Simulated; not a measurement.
System: Ge₄P, space group Im-3m, 5 atoms in the cell.

```yaml
crystal:
  lattice:
    - [-2.98917, 2.98917, 2.98917]
    - [2.98917, -2.98917, 2.98917]
    - [2.98917, 2.98917, -2.98917]
  atoms:
    - { symbol: Ge, position: [0.00000, 0.00000, 0.50000] }
    - { symbol: Ge, position: [0.50000, 0.00000, 0.00000] }
    - { symbol: Ge, position: [0.00000, 0.50000, 0.00000] }
    - { symbol: Ge, position: [0.50000, 0.50000, 0.50000] }
    - { symbol: P, position: [0.00000, 0.00000, 0.00000] }
```

Computed with an electronic-structure code: DFT PBE, scalar-relativistic, plane waves, PAW, no spin polarisation, 10×10×10 k mesh, 420 eV cutoff, Gaussian smearing of 0.1 eV.

What will the band structure look like? The path is Γ–H–N–Γ–P–H|P–N.

A metal: bands cross the Fermi level along this path. Bands cross the Fermi level on every line of the path. At Γ the nearest levels lie 2.06 eV below and 2.72 eV above the Fermi level.

The structure is an invented one, so it need not be a known or stable phase.

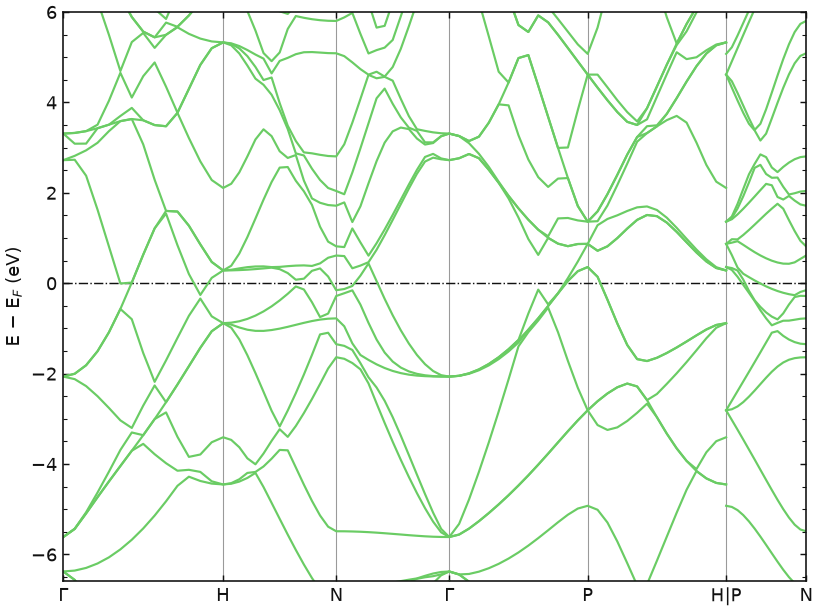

Band structure. Energies are counted from the Fermi level.

The PBE single point behind this (5 atoms in its input) needed 86 s of wall time on one thread of AMD EPYC (Zen 3), with a peak memory of 0.54 GiB. The command was `dft run input.yaml --threads 1 --pin off --max-ram 2560MiB --backend cpu --events-out ev --progress --plain --runs-dir out`. The host was shared, and the program was a development build.
